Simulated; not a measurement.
# AlP: band gap against volume

AlP (space group F4̄3m, No. 216), a = 5.468 Å. The volume was set and the cell shape and atoms relaxed; bands by Quantum ESPRESSO with PBEsol. The gap is that between the band edges, searched over the whole zone.

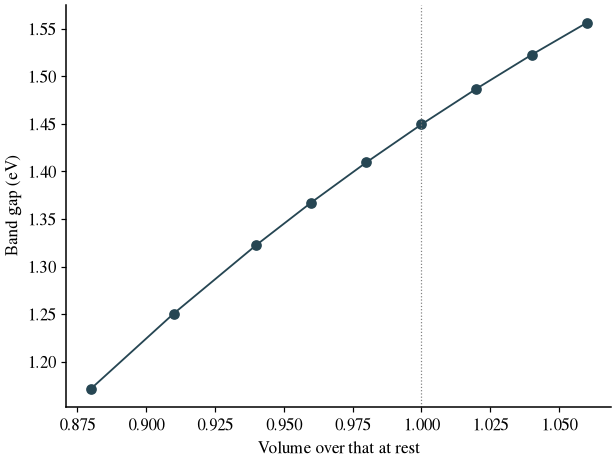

Around the cell at rest the gap widens as the crystal expands: dE_g/d(ln V) is 1.9 eV, or −22 meV/GPa. Gaps from PBEsol tend to fall short of measured ones.

Values given without a source come from calculations.

Measured cost of this study's runs, whether or not they are used above (Quantum ESPRESSO's pw.x, PBEsol, AlP, 2 atoms, cutoff 40 Ry), all on 3 MPI ranks of Intel Xeon at 2.80GHz (Skylake/Cascade Lake), shared host:

| run | k-mesh | dense mesh | runs | wall time |
| --- | --- | --- | --- | --- |
| SCF | 6×6×6 | – | 1 | 2.8 s |
| cell relaxation | 8×8×8 | – | 1 | 12 s |
| SCF | 8×8×8 | – | 10 | 3.8 to 5.5 s each |
| states at fixed density | 16×16×16 | 16×16×16 | 8 | 16 to 26 s each |
| bands at fixed density | – | – | 18 | 5.8 to 16 s each |
| states at fixed density | 14×14×14 | 14×14×14 | 1 | 18 s |

Each time is that of one step. Some steps read the files of earlier runs, which need not all be listed here.

[This study's Quantum ESPRESSO runs used version 7.5.]
